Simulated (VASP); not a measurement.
# Band structure of LaSb

LaSb (space group Fm3̄m, No. 225), with a = 6.490 Å. The bands below were taken from an LDA calculation by VASP (a plane-wave cutoff of 350 eV and 6 × 6 × 6 k-points). Dots are the computed points. Zero is the Fermi level.

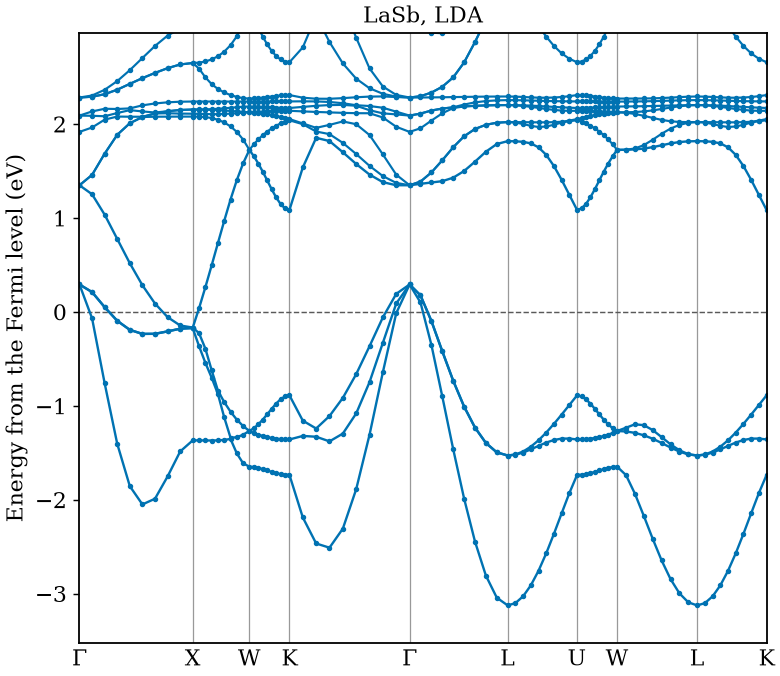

There is no gap: four bands pass through the Fermi level on the path. The lowest of them runs from −3.12 eV at L to 0.29 eV at Γ. Another, higher up, runs from −1.53 eV at L to 0.29 eV at Γ. No spin–orbit coupling is included, which for Sb changes the bands noticeably.

Measured cost: 15 s on 4 MPI ranks of AMD EPYC 9R14 (Zen 4), shared host (VASP, SCF and bands, LDA, LaSb, 2 atoms, k-mesh 6×6×6, cutoff 350 eV).
